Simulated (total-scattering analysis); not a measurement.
# Structure factor of liquid Ge

The sample is liquid Ge at 2200 K, 1000 atoms in a periodic box. The method: classical molecular dynamics, Tersoff potential (Tersoff, Phys. Rev. B 39, 5566 (1989)). The density is 5.40 g/cm³ at fixed volume. All curves are averages over 8.4 ps. How it was made: 1000 atoms placed at random at 5.4 g/cm³, melted at 3200 K for 8 ps, cooled at 50 K/ps.

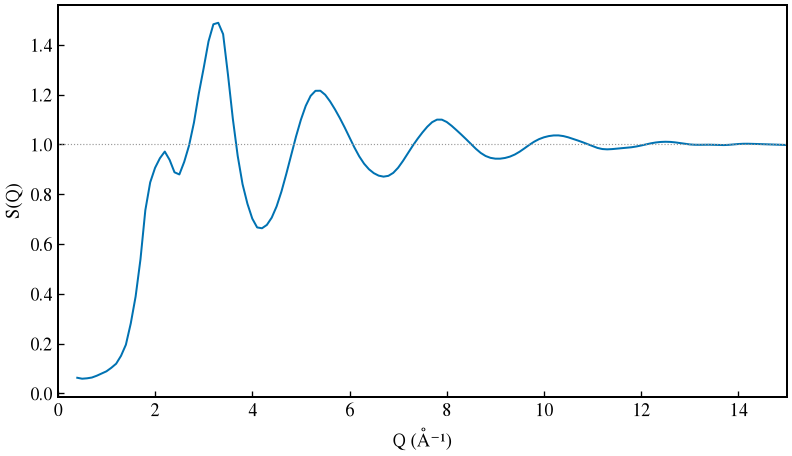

S(Q) has its highest peak at Q = 3.27 Å⁻¹, where it reaches about 1.5. With a single element every pair has the same weight, so X-rays and neutrons give the same S(Q). The nearest neighbours lie 2.56 Å apart. Further peaks follow at 5.4 and 7.8 Å⁻¹, lower and lower as S(Q) settles to 1. Beyond 6 Å⁻¹ the maxima of the curve follow one another every 2.33 Å⁻¹ or so. Such a ripple comes from one sharp distance of about 2π/2.33 = 2.7 Å: the nearest Ge–Ge pairs, 2.56 Å apart.

Unless a measurement is named, the values are calculated.

Cost of the run (LAMMPS, dynamics of 103338 steps in all, Ge, 1000 atoms): 6.4 min of wall time on 1 thread of Intel Xeon Platinum 8259CL at 2.50GHz (Skylake/Cascade Lake), shared host.
